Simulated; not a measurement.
# CHGaN (quartet): PBE, r2SCAN, PBE0, B3LYP, BHLYP over vertical spin and charge gaps and displaced geometries, cc-pVDZ

How well do these functionals follow the top wave-function level for CHGaN (quartet) over vertical spin and charge gaps and displaced geometries?

Program: an electronic-structure code, Gaussian basis. Level of theory: cc-pVDZ, all electrons in the functionals. These are calculated values, not measurements.

Plan: PBE, r2SCAN, PBE0, B3LYP, BHLYP, at charge 0, quartet; charge 0, doublet; charge 0, sextet; charge 1, triplet; charge 1, quintet; displaced geometry v1; displaced geometry v2 (not every functional at every point).

31 further runs of the same task are left out: 5 for a known fault of the program, 18 that didn't finish, 8 set aside as unsound or not needed. Runs told in other sessions of the task aren't counted.

### 1 What is computed

The geometry is a PBE0/def2-TZVP stationary point (not a proven minimum). No spin-orbit coupling is included. The filled d shell of Ga may be among the frozen orbitals whatever the setting's name suggests.

4 atoms, charge 0, spin multiplicity 4.

Atoms are counted from 1 here; the program's logs count them from 0.

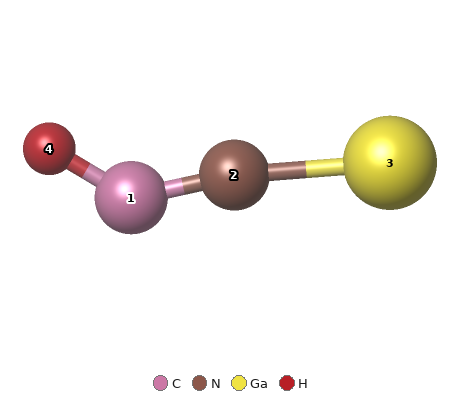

The geometry (carbon pink, nitrogen brown, gallium yellow, hydrogen red); atoms are numbered from 1 in the order of the file.

No dispersion term is added. B3LYP takes the VWN-RPA correlation.

The geometry shown and the zero of energy belong to the point charge 0, quartet. The yardstick, UCCSD(T), and other wave-function levels (R restricted, U unrestricted, valence and pair active spaces) come from earlier runs.

### 2 PBE, charge 0, quartet

The input, in.yaml:

```yaml
crystal:
  periodic: [false, false, false]
  atoms:
    - {symbol: C, position_ang: [-0.000013, -0.230756, 0.823313]}
    - {symbol: N, position_ang: [0.000044, -0.079578, -0.372411]}
    - {symbol: Ga, position_ang: [0.000002, -0.100506, -2.152825]}
    - {symbol: H, position_ang: [-0.000033, 0.410841, 1.701924]}
basis:
  gaussian: {orbitals: cc-pVDZ}
magnetization: {spin_polarized: true, initial_magnetization: 3}
hamiltonian: {xc: {name: PBE}}
output: {orbitals: {seedname: orbitals}}
```

Run with:

```
> dft run in.yaml --threads 1 --pin off --events-out ev --progress --plain --max-ram 2393MiB
```

What it wrote, shortened:

```text
Functional definition: PBE
  name "PBE"
  cite "Perdew, Burke & Ernzerhof, Phys. Rev. Lett. 77, 3865 (1996) doi:10.1103/PhysRevLett.77.3865"
  parent pbe
[...]
814 factors; their error is unknown
[...]
mean field -54904.79786817 eV, -2017.7141058464 hartree, gradient 1.0e-5 eV, S^2 3.762007; 1 other end points of the search recorded, 0 dependent functions left out
reference -54904.79790110 eV, -2017.7141070568 hartree; 24, 21 occupied and 36, 39 virtual orbitals, 814 factors
Total energy: -54904.79790110 eV, -2017.7141070568 hartree
```

It took 1.9 s on 1 thread of AMD EPYC 7B13, shared host.

From the report: ⟨S²⟩ of the determinant 3.762 (pure quartet: 3.75).

### 3 PBE, charge 0, doublet

Changes to in.yaml since step 2:

```diff
@@ -9,3 +9,3 @@
   gaussian: {orbitals: cc-pVDZ}
-magnetization: {spin_polarized: true, initial_magnetization: 3}
+magnetization: {spin_polarized: true, initial_magnetization: 1}
 hamiltonian: {xc: {name: PBE}}
```

Same command.

What it wrote, shortened:

```text
Functional definition: PBE
  name "PBE"
  cite "Perdew, Burke & Ernzerhof, Phys. Rev. Lett. 77, 3865 (1996) doi:10.1103/PhysRevLett.77.3865"
  parent pbe
[...]
814 factors; their error is unknown
[...]
mean field -54907.46977963 eV, -2017.8122967817 hartree, gradient 3.0e-5 eV, S^2 0.752859; 1 other end points of the search recorded, 0 dependent functions left out
reference -54907.46980957 eV, -2017.8122978818 hartree; 23, 22 occupied and 37, 38 virtual orbitals, 814 factors
Total energy: -54907.46980957 eV, -2017.8122978818 hartree
```

It took 2.2 s on 1 thread of AMD EPYC 7B13, shared host.

From the report: ⟨S²⟩ of the determinant 0.753 (pure doublet: 0.75).

From charge 0, quartet: -2.672 eV.

### 4 PBE, charge 0, sextet

Changes to in.yaml since step 3:

```diff
@@ -9,3 +9,3 @@
   gaussian: {orbitals: cc-pVDZ}
-magnetization: {spin_polarized: true, initial_magnetization: 1}
+magnetization: {spin_polarized: true, initial_magnetization: 5}
 hamiltonian: {xc: {name: PBE}}
```

The command is unchanged.

What it wrote, shortened:

```text
Functional definition: PBE
  name "PBE"
  cite "Perdew, Burke & Ernzerhof, Phys. Rev. Lett. 77, 3865 (1996) doi:10.1103/PhysRevLett.77.3865"
  parent pbe
[...]
814 factors; their error is unknown
[...]
mean field -54898.68273409 eV, -2017.4893788141 hartree, gradient 1.2e-5 eV, S^2 8.755022; 5 other end points of the search recorded, 0 dependent functions left out
reference -54898.68276572 eV, -2017.4893799765 hartree; 25, 20 occupied and 35, 40 virtual orbitals, 814 factors
Total energy: -54898.68276572 eV, -2017.4893799765 hartree
```

Run time: 3.9 s. Hardware: 1 thread of AMD EPYC 7B13, shared host.

From the report: ⟨S²⟩ of the determinant 8.755 (pure sextet: 8.75).

From charge 0, quartet: +6.115 eV.

### 5 PBE, charge 1, triplet

Changes to in.yaml since step 4:

```diff
@@ -9,3 +9,4 @@
   gaussian: {orbitals: cc-pVDZ}
-magnetization: {spin_polarized: true, initial_magnetization: 5}
+total_charge: 1
+magnetization: {spin_polarized: true, initial_magnetization: 2}
 hamiltonian: {xc: {name: PBE}}
```

Same command.

What it wrote, shortened:

```text
Functional definition: PBE
  name "PBE"
  cite "Perdew, Burke & Ernzerhof, Phys. Rev. Lett. 77, 3865 (1996) doi:10.1103/PhysRevLett.77.3865"
  parent pbe
[...]
814 factors; their error is unknown
[...]
mean field -54898.39959727 eV, -2017.4789737278 hartree, gradient 7.1e-6 eV, S^2 2.005768; 3 other end points of the search recorded, 0 dependent functions left out
reference -54898.39963283 eV, -2017.4789750346 hartree; 23, 21 occupied and 37, 39 virtual orbitals, 814 factors
Total energy: -54898.39963283 eV, -2017.4789750346 hartree
```

Wall time 2.4 s (1 thread of AMD EPYC 7B13, shared host).

From the report: ⟨S²⟩ of the determinant 2.006 (pure triplet: 2.00).

From charge 0, quartet: +6.398 eV.

### 6 PBE, charge 1, quintet

Changes to in.yaml since step 5:

```diff
@@ -10,3 +10,3 @@
 total_charge: 1
-magnetization: {spin_polarized: true, initial_magnetization: 2}
+magnetization: {spin_polarized: true, initial_magnetization: 4}
 hamiltonian: {xc: {name: PBE}}
```

Same command.

What it wrote, shortened:

```text
Functional definition: PBE
  name "PBE"
  cite "Perdew, Burke & Ernzerhof, Phys. Rev. Lett. 77, 3865 (1996) doi:10.1103/PhysRevLett.77.3865"
  parent pbe
[...]
814 factors; their error is unknown
[...]
mean field -54893.21565699 eV, -2017.2884674363 hartree, gradient 8.9e-6 eV, S^2 6.006232; 4 other end points of the search recorded, 0 dependent functions left out
reference -54893.21569281 eV, -2017.2884687528 hartree; 24, 20 occupied and 36, 40 virtual orbitals, 814 factors
Total energy: -54893.21569281 eV, -2017.2884687528 hartree
```

It took 3.2 s on 1 thread of AMD EPYC 7B13, shared host.

From the report: ⟨S²⟩ of the determinant 6.006 (pure quintet: 6.00).

From charge 0, quartet: +11.582 eV.

### 7 PBE, displaced geometry v1

The input, in.yaml:

```yaml
crystal:
  periodic: [false, false, false]
  atoms:
    - {symbol: C, position_ang: [0.002324, -0.232601, 0.845534]}
    - {symbol: N, position_ang: [0.001548, -0.097565, -0.361344]}
    - {symbol: Ga, position_ang: [0.049470, -0.059183, -2.184371]}
    - {symbol: H, position_ang: [-0.053342, 0.389349, 1.700181]}
basis:
  gaussian: {orbitals: cc-pVDZ}
magnetization: {spin_polarized: true, initial_magnetization: 3}
hamiltonian: {xc: {name: PBE}}
output: {orbitals: {seedname: orbitals}}
```

Launched as before.

What it wrote, shortened:

```text
Functional definition: PBE
  name "PBE"
  cite "Perdew, Burke & Ernzerhof, Phys. Rev. Lett. 77, 3865 (1996) doi:10.1103/PhysRevLett.77.3865"
  parent pbe
[...]
814 factors; their error is unknown
[...]
mean field -54904.78738769 eV, -2017.7137206961 hartree, gradient 7.9e-5 eV, S^2 3.761977; 1 other end points of the search recorded, 0 dependent functions left out
reference -54904.78742050 eV, -2017.7137219019 hartree; 24, 21 occupied and 36, 39 virtual orbitals, 814 factors
Total energy: -54904.78742050 eV, -2017.7137219019 hartree
```

Wall time 1.7 s (1 thread of AMD EPYC 7B13, shared host).

From the report: ⟨S²⟩ of the determinant 3.762 (pure quartet: 3.75).

From charge 0, quartet: +0.010 eV.

### 8 PBE, displaced geometry v2

The input, in.yaml:

```yaml
crystal:
  periodic: [false, false, false]
  atoms:
    - {symbol: C, position_ang: [0.064555, -0.207007, 0.814154]}
    - {symbol: N, position_ang: [-0.100262, -0.047456, -0.369976]}
    - {symbol: Ga, position_ang: [-0.023683, -0.100807, -2.158570]}
    - {symbol: H, position_ang: [0.059390, 0.355270, 1.714393]}
basis:
  gaussian: {orbitals: cc-pVDZ}
magnetization: {spin_polarized: true, initial_magnetization: 3}
hamiltonian: {xc: {name: PBE}}
output: {orbitals: {seedname: orbitals}}
```

Launched as before.

What it wrote, shortened:

```text
Functional definition: PBE
  name "PBE"
  cite "Perdew, Burke & Ernzerhof, Phys. Rev. Lett. 77, 3865 (1996) doi:10.1103/PhysRevLett.77.3865"
  parent pbe
[...]
814 factors; their error is unknown
[...]
mean field -54904.75902343 eV, -2017.7126783288 hartree, gradient 1.4e-5 eV, S^2 3.762088; 1 other end points of the search recorded, 0 dependent functions left out
reference -54904.75905631 eV, -2017.7126795369 hartree; 24, 21 occupied and 36, 39 virtual orbitals, 814 factors
Total energy: -54904.75905631 eV, -2017.7126795369 hartree
```

Wall time 1.5 s (1 thread of AMD EPYC 7B13, shared host).

From the report: ⟨S²⟩ of the determinant 3.762 (pure quartet: 3.75).

From charge 0, quartet: +0.039 eV.

### 9 r2SCAN, charge 0, quartet

The input, in.yaml:

```yaml
crystal:
  periodic: [false, false, false]
  atoms:
    - {symbol: C, position_ang: [-0.000013, -0.230756, 0.823313]}
    - {symbol: N, position_ang: [0.000044, -0.079578, -0.372411]}
    - {symbol: Ga, position_ang: [0.000002, -0.100506, -2.152825]}
    - {symbol: H, position_ang: [-0.000033, 0.410841, 1.701924]}
basis:
  gaussian: {orbitals: cc-pVDZ}
magnetization: {spin_polarized: true, initial_magnetization: 3}
hamiltonian: {xc: {name: r2SCAN}}
```

Same command.

What it wrote, shortened:

```text
Functional definition: r2SCAN
  name "r2SCAN"
  cite "Furness, Kaplan, Ning, Perdew & Sun, J. Phys. Chem. Lett. 11, 8208 (2020) doi:10.1021/acs.jpclett.0c02405"
  cite "Furness, Kaplan, Ning, Perdew & Sun, J. Phys. Chem. Lett. 11, 9248 (2020) doi:10.1021/acs.jpclett.0c03077"
  parent r2scan
[...]
814 factors; their error is unknown
[...]
mean field -54914.15035638 eV, -2018.0578034489 hartree, gradient 2.5e-5 eV, S^2 3.781879; 1 other end points of the search recorded, 0 dependent functions left out
reference -54914.15036933 eV, -2018.0578039249 hartree; 24, 21 occupied and 36, 39 virtual orbitals, 814 factors
Total energy: -54914.15036933 eV, -2018.0578039249 hartree
```

It took 4.5 s on 1 thread of AMD EPYC 7B13, shared host.

From the report: ⟨S²⟩ of the determinant 3.782 (pure quartet: 3.75).

### 10 r2SCAN, charge 0, doublet

Changes to in.yaml since step 9:

```diff
@@ -9,3 +9,4 @@
   gaussian: {orbitals: cc-pVDZ}
-magnetization: {spin_polarized: true, initial_magnetization: 3}
+magnetization: {spin_polarized: true, initial_magnetization: 1}
 hamiltonian: {xc: {name: r2SCAN}}
+output: {forces: true}
```

Launched as before.

What it wrote:

```text
Functional definition: r2SCAN
  name "r2SCAN"
  cite "Furness, Kaplan, Ning, Perdew & Sun, J. Phys. Chem. Lett. 11, 8208 (2020) doi:10.1021/acs.jpclett.0c02405"
  cite "Furness, Kaplan, Ning, Perdew & Sun, J. Phys. Chem. Lett. 11, 9248 (2020) doi:10.1021/acs.jpclett.0c03077"
  parent r2scan
  parameter k0 = 0.174
  parameter k1 = 0.065
  parameter a1 = 4.9479
  exchange = r2scan_x(k0 = k0, k1 = k1, a1 = a1)
  correlation = r2scan_c
814 factors; their error is unknown
mean field evaluation 1: about -54911.4201 eV, gradient 3.3e1 eV
mean field evaluation 2: about -54884.9648 eV, gradient 7.4e1 eV
mean field evaluation 4: about -54916.4968 eV, gradient 3.3e0 eV
mean field evaluation 8: about -54916.5961 eV, gradient 1.1e-1 eV
mean field evaluation 16: about -54916.5769 eV, gradient 2.0e-4 eV
mean field -54916.57691573 eV, -2018.1469778605 hartree, gradient 3.1e-5 eV, S^2 0.756498; 3 other end points of the search recorded, 0 dependent functions left out
the calculation of the forces begins
reference -54916.57692762 eV, -2018.1469782971 hartree; 23, 22 occupied and 37, 38 virtual orbitals, 814 factors
Total energy: -54916.57692762 eV, -2018.1469782971 hartree
Atom 0 at    -0.000013    -0.230756     0.823313 Å, force    -0.000046    -0.969028     0.749689 eV/Å
Atom 1 at     0.000044    -0.079578    -0.372411 Å, force     0.000113     0.355380     2.010780 eV/Å
Atom 2 at     0.000002    -0.100506    -2.152825 Å, force    -0.000066    -0.007982    -3.152678 eV/Å
Atom 3 at    -0.000033     0.410841     1.701924 Å, force    -0.000001     0.621630     0.392209 eV/Å
Dipole moment:    -0.000001     0.122688     0.357865 e Å
```

Wall time 6 s (1 thread of AMD EPYC 7B13, shared host).

From the report: ⟨S²⟩ of the determinant 0.756 (pure doublet: 0.75).

From charge 0, quartet: -2.427 eV.

### 11 r2SCAN, charge 0, sextet

Changes to in.yaml since step 10:

```diff
@@ -9,3 +9,3 @@
   gaussian: {orbitals: cc-pVDZ}
-magnetization: {spin_polarized: true, initial_magnetization: 1}
+magnetization: {spin_polarized: true, initial_magnetization: 5}
 hamiltonian: {xc: {name: r2SCAN}}
```

Launched as before.

What it wrote:

```text
Functional definition: r2SCAN
  name "r2SCAN"
  cite "Furness, Kaplan, Ning, Perdew & Sun, J. Phys. Chem. Lett. 11, 8208 (2020) doi:10.1021/acs.jpclett.0c02405"
  cite "Furness, Kaplan, Ning, Perdew & Sun, J. Phys. Chem. Lett. 11, 9248 (2020) doi:10.1021/acs.jpclett.0c03077"
  parent r2scan
  parameter k0 = 0.174
  parameter k1 = 0.065
  parameter a1 = 4.9479
  exchange = r2scan_x(k0 = k0, k1 = k1, a1 = a1)
  correlation = r2scan_c
814 factors; their error is unknown
mean field evaluation 1: about -54903.5597 eV, gradient 2.8e1 eV
mean field evaluation 2: about -54874.3586 eV, gradient 6.2e1 eV
mean field evaluation 4: about -54908.2428 eV, gradient 4.7e0 eV
mean field evaluation 8: about -54908.4374 eV, gradient 1.6e-1 eV
mean field evaluation 16: about -54908.4161 eV, gradient 1.4e-4 eV
mean field evaluation 32: about -54908.3273 eV, gradient 5.4e-1 eV
mean field -54908.41611209 eV, -2017.8470738581 hartree, gradient 2.8e-6 eV, S^2 8.762009; 3 other end points of the search recorded, 0 dependent functions left out
the calculation of the forces begins
reference -54908.41612436 eV, -2017.8470743092 hartree; 25, 20 occupied and 35, 40 virtual orbitals, 814 factors
Total energy: -54908.41612436 eV, -2017.8470743092 hartree
Atom 0 at    -0.000013    -0.230756     0.823313 Å, force    -0.000469    -3.190401    10.881627 eV/Å
Atom 1 at     0.000044    -0.079578    -0.372411 Å, force     0.000436     1.888398    -8.036402 eV/Å
Atom 2 at     0.000002    -0.100506    -2.152825 Å, force     0.000002     0.128712    -2.796951 eV/Å
Atom 3 at    -0.000033     0.410841     1.701924 Å, force     0.000031     1.173291    -0.048273 eV/Å
Dipole moment:    -0.000013     0.084991     0.368691 e Å
```

Run time: 12 s. Hardware: 1 thread of AMD EPYC 7B13, shared host.

From the report: ⟨S²⟩ of the determinant 8.762 (pure sextet: 8.75).

From charge 0, quartet: +5.734 eV.

### 12 r2SCAN, charge 1, triplet

Changes to in.yaml since step 11:

```diff
@@ -9,4 +9,4 @@
   gaussian: {orbitals: cc-pVDZ}
-magnetization: {spin_polarized: true, initial_magnetization: 5}
+total_charge: 1
+magnetization: {spin_polarized: true, initial_magnetization: 2}
 hamiltonian: {xc: {name: r2SCAN}}
-output: {forces: true}
```

Launched as before.

What it wrote, shortened:

```text
Functional definition: r2SCAN
  name "r2SCAN"
  cite "Furness, Kaplan, Ning, Perdew & Sun, J. Phys. Chem. Lett. 11, 8208 (2020) doi:10.1021/acs.jpclett.0c02405"
  cite "Furness, Kaplan, Ning, Perdew & Sun, J. Phys. Chem. Lett. 11, 9248 (2020) doi:10.1021/acs.jpclett.0c03077"
  parent r2scan
[...]
814 factors; their error is unknown
[...]
mean field -54907.62978660 eV, -2017.8181769293 hartree, gradient 1.3e-5 eV, S^2 2.015080; 3 other end points of the search recorded, 0 dependent functions left out
reference -54907.62980031 eV, -2017.8181774330 hartree; 23, 21 occupied and 37, 39 virtual orbitals, 814 factors
Total energy: -54907.62980031 eV, -2017.8181774330 hartree
```

It took 5.5 s on 1 thread of AMD EPYC 7B13, shared host.

From the report: ⟨S²⟩ of the determinant 2.015 (pure triplet: 2.00).

From charge 0, quartet: +6.521 eV.

### 13 r2SCAN, charge 1, quintet

Changes to in.yaml since step 12:

```diff
@@ -10,3 +10,3 @@
 total_charge: 1
-magnetization: {spin_polarized: true, initial_magnetization: 2}
+magnetization: {spin_polarized: true, initial_magnetization: 4}
 hamiltonian: {xc: {name: r2SCAN}}
```

The command is unchanged.

What it wrote, shortened:

```text
Functional definition: r2SCAN
  name "r2SCAN"
  cite "Furness, Kaplan, Ning, Perdew & Sun, J. Phys. Chem. Lett. 11, 8208 (2020) doi:10.1021/acs.jpclett.0c02405"
  cite "Furness, Kaplan, Ning, Perdew & Sun, J. Phys. Chem. Lett. 11, 9248 (2020) doi:10.1021/acs.jpclett.0c03077"
  parent r2scan
[...]
814 factors; their error is unknown
[...]
mean field -54902.78031628 eV, -2017.6399621822 hartree, gradient 1.3e-5 eV, S^2 6.014550; 3 other end points of the search recorded, 0 dependent functions left out
reference -54902.78032953 eV, -2017.6399626689 hartree; 24, 20 occupied and 36, 40 virtual orbitals, 814 factors
Total energy: -54902.78032953 eV, -2017.6399626689 hartree
```

It took 8.5 s on 1 thread of AMD EPYC 7B13, shared host.

From the report: ⟨S²⟩ of the determinant 6.015 (pure quintet: 6.00).

From charge 0, quartet: +11.370 eV.

### 14 r2SCAN, displaced geometry v1

The input, in.yaml:

```yaml
crystal:
  periodic: [false, false, false]
  atoms:
    - {symbol: C, position_ang: [0.002324, -0.232601, 0.845534]}
    - {symbol: N, position_ang: [0.001548, -0.097565, -0.361344]}
    - {symbol: Ga, position_ang: [0.049470, -0.059183, -2.184371]}
    - {symbol: H, position_ang: [-0.053342, 0.389349, 1.700181]}
basis:
  gaussian: {orbitals: cc-pVDZ}
magnetization: {spin_polarized: true, initial_magnetization: 3}
hamiltonian: {xc: {name: r2SCAN}}
output: {forces: true}
```

Same command.

What it wrote:

```text
Functional definition: r2SCAN
  name "r2SCAN"
  cite "Furness, Kaplan, Ning, Perdew & Sun, J. Phys. Chem. Lett. 11, 8208 (2020) doi:10.1021/acs.jpclett.0c02405"
  cite "Furness, Kaplan, Ning, Perdew & Sun, J. Phys. Chem. Lett. 11, 9248 (2020) doi:10.1021/acs.jpclett.0c03077"
  parent r2scan
  parameter k0 = 0.174
  parameter k1 = 0.065
  parameter a1 = 4.9479
  exchange = r2scan_x(k0 = k0, k1 = k1, a1 = a1)
  correlation = r2scan_c
814 factors; their error is unknown
mean field evaluation 1: about -54898.5683 eV, gradient 4.7e1 eV
mean field evaluation 2: about -54731.1145 eV, gradient 1.4e2 eV
mean field evaluation 4: about -54912.5926 eV, gradient 1.4e1 eV
mean field evaluation 8: about -54914.1421 eV, gradient 1.8e-1 eV
mean field evaluation 16: about -54914.1234 eV, gradient 4.5e-4 eV
mean field -54914.12340212 eV, -2018.0568128983 hartree, gradient 1.6e-5 eV, S^2 3.782421; 1 other end points of the search recorded, 0 dependent functions left out
the calculation of the forces begins
reference -54914.12341500 eV, -2018.0568133717 hartree; 24, 21 occupied and 36, 39 virtual orbitals, 814 factors
Total energy: -54914.12341500 eV, -2018.0568133717 hartree
Atom 0 at     0.002324    -0.232601     0.845534 Å, force     0.048769    -0.726492    -1.140631 eV/Å
Atom 1 at     0.001548    -0.097565    -0.361344 Å, force     0.058023     0.050359    -0.690785 eV/Å
Atom 2 at     0.049470    -0.059183    -2.184371 Å, force    -0.032170    -0.063009     0.633021 eV/Å
Atom 3 at    -0.053342     0.389349     1.700181 Å, force    -0.074622     0.739141     1.198395 eV/Å
Dipole moment:    -0.003646     0.130391     0.042172 e Å
```

Wall time 4.8 s (1 thread of AMD EPYC 7B13, shared host).

From the report: ⟨S²⟩ of the determinant 3.782 (pure quartet: 3.75).

From charge 0, quartet: +0.027 eV.

### 15 r2SCAN, displaced geometry v2

The input, in.yaml:

```yaml
crystal:
  periodic: [false, false, false]
  atoms:
    - {symbol: C, position_ang: [0.064555, -0.207007, 0.814154]}
    - {symbol: N, position_ang: [-0.100262, -0.047456, -0.369976]}
    - {symbol: Ga, position_ang: [-0.023683, -0.100807, -2.158570]}
    - {symbol: H, position_ang: [0.059390, 0.355270, 1.714393]}
basis:
  gaussian: {orbitals: cc-pVDZ}
magnetization: {spin_polarized: true, initial_magnetization: 3}
hamiltonian: {xc: {name: r2SCAN}}
```

Same command.

What it wrote, shortened:

```text
Functional definition: r2SCAN
  name "r2SCAN"
  cite "Furness, Kaplan, Ning, Perdew & Sun, J. Phys. Chem. Lett. 11, 8208 (2020) doi:10.1021/acs.jpclett.0c02405"
  cite "Furness, Kaplan, Ning, Perdew & Sun, J. Phys. Chem. Lett. 11, 9248 (2020) doi:10.1021/acs.jpclett.0c03077"
  parent r2scan
[...]
814 factors; their error is unknown
[...]
mean field -54914.11190864 eV, -2018.0563905206 hartree, gradient 1.6e-5 eV, S^2 3.782243; 1 other end points of the search recorded, 0 dependent functions left out
reference -54914.11192155 eV, -2018.0563909949 hartree; 24, 21 occupied and 36, 39 virtual orbitals, 814 factors
Total energy: -54914.11192155 eV, -2018.0563909949 hartree
```

Wall time 4.7 s (1 thread of AMD EPYC 7B13, shared host).

From the report: ⟨S²⟩ of the determinant 3.782 (pure quartet: 3.75).

From charge 0, quartet: +0.038 eV.

### 16 PBE0, charge 0, quartet

The input, in.yaml:

```yaml
crystal:
  periodic: [false, false, false]
  atoms:
    - {symbol: C, position_ang: [-0.000013, -0.230756, 0.823313]}
    - {symbol: N, position_ang: [0.000044, -0.079578, -0.372411]}
    - {symbol: Ga, position_ang: [0.000002, -0.100506, -2.152825]}
    - {symbol: H, position_ang: [-0.000033, 0.410841, 1.701924]}
basis:
  gaussian: {orbitals: cc-pVDZ}
magnetization: {spin_polarized: true, initial_magnetization: 3}
hamiltonian: {xc: {name: PBE0}}
output: {orbitals: {seedname: orbitals}}
```

Same command.

What it wrote, shortened:

```text
Functional definition: PBE0
  name "PBE0"
  cite "Adamo & Barone, J. Chem. Phys. 110, 6158 (1999) doi:10.1063/1.478522"
  cite "Perdew, Burke & Ernzerhof, Phys. Rev. Lett. 77, 3865 (1996) doi:10.1103/PhysRevLett.77.3865"
  parent pbe
[...]
637 factors; integrals over basis functions are off by at most 1.2e-3 eV
[...]
mean field -54905.79680401 eV, -2017.7508160615 hartree, gradient 4.3e-5 eV, S^2 3.777781; 0 other end points of the search recorded, 0 dependent functions left out
reference -54905.79682900 eV, -2017.7508169799 hartree; 24, 21 occupied and 36, 39 virtual orbitals, 637 factors
Total energy: -54905.79682900 eV, -2017.7508169799 hartree
```

Wall time 2.3 s (1 thread of AMD EPYC 7B13, shared host).

From the report: ⟨S²⟩ of the determinant 3.778 (pure quartet: 3.75).

(Continued in part 2 of 3.)
